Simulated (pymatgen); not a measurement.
# Diffraction lines of GaSb

GaSb is cubic, space group F4̄3m (No. 216). What is shown is a simulation from the crystal structure: Cu Kα₁ radiation (1.5406 Å), from 5° to 90°, kinematic theory, the atoms at rest. Lines under 1 % of the strongest are left out.

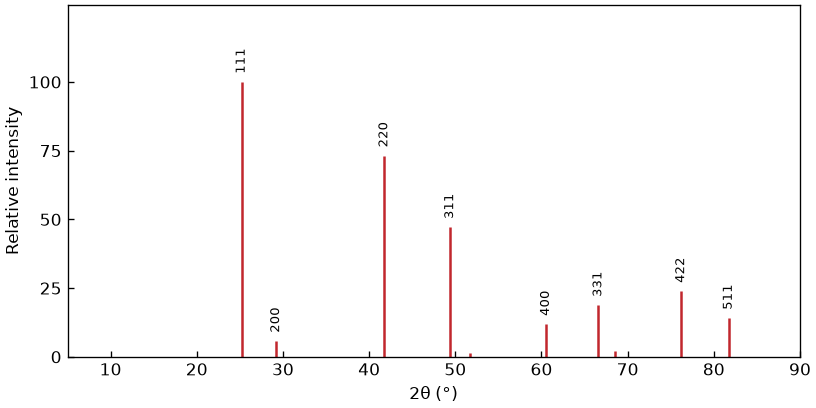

## Read from the plot

1. Which spacing of lattice planes gives the strongest line?
2. Where would the line at 49.36° stand with Cr Kα radiation (2.291 Å)?
3. The line at 49.36° is (311). How long is the edge of the cubic cell?

## Answers

1. d = λ / (2 sin θ) = 1.5406 / (2 × sin 12.595°) = 3.533 Å; the planes are (111).
2. The spacing stays at 1.845 Å, so sin θ = 2.291 / (2 × 1.845) = 0.6209 and 2θ = 76.8°.
3. a = d√11 = 1.845 × 3.317 = 6.12 Å.

Measured cost: 3 s on 1 thread of Arm Neoverse N1, shared host (pymatgen, X-ray powder pattern, GaSb).
